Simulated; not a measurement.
# Phonons of YCu under compression and expansion

YCu (space group Pm3̄m, No. 221), a = 3.425 Å. Phonons computed with PBEsol in the unnamed code at this volume V and at 0.97 and 1.03 V.

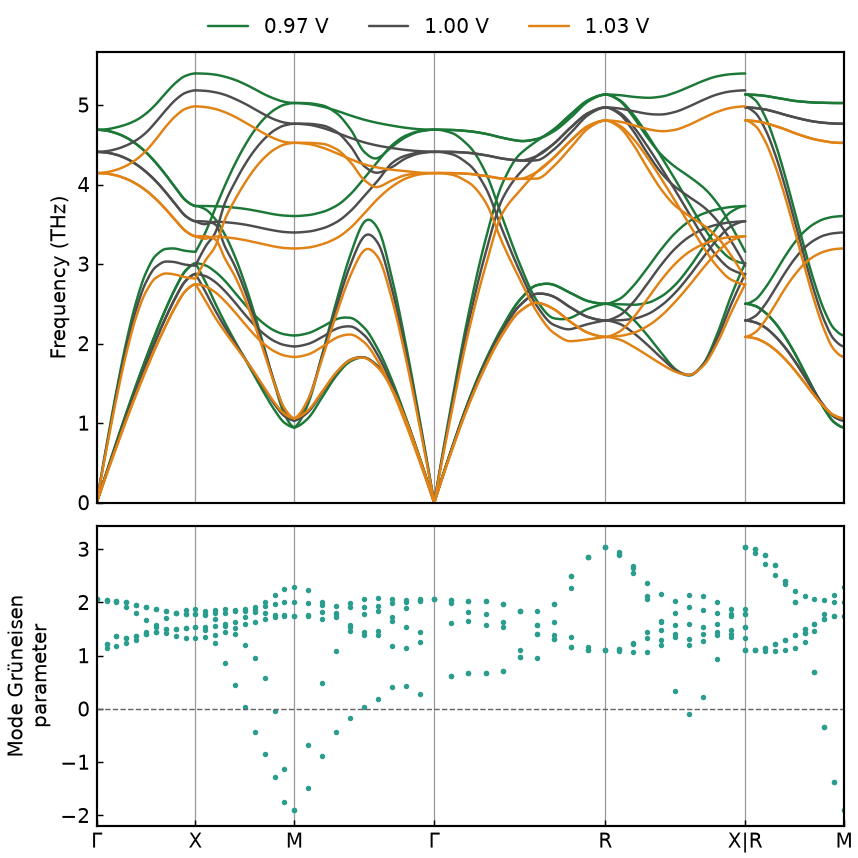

From 97 to 103 % of the volume the highest frequency goes from 5.40 THz to 4.98 THz. Not every branch softens on expansion: branch 1 between M and Γ, about 20 % of the way from M hardens. The lower panel gives the mode Grüneisen parameters, −d ln ω / d ln V, one dot for each branch and wavevector. Their median on this path is 1.64. The lowest, −1.9, is negative: that mode hardens when the crystal expands.

Whether YCu takes this structure at room conditions isn't tested here.

Wall times in the study that this comes from, which may hold more runs than are used here (unnamed code, PBEsol, YCu, 2 atoms, cutoff 420 eV), all on 4 threads of Arm Neoverse V1, shared host:

| run | k-mesh | q-mesh | runs | wall time |
| --- | --- | --- | --- | --- |
| SCF | 6×6×6 | – | 1 | 1.1 s |
| cell relaxation | 12×12×12 | – | 2 | 2.6 to 5.8 s each |
| DFPT phonons | 12×12×12 | – | 1 | 13 s |
| DFPT phonons | 12×12×12 | 4×4×4 | 3 | 5.6 to 6.1 min each |
| SCF | 12×12×12 | – | 2 | 1.5 to 1.7 s each |
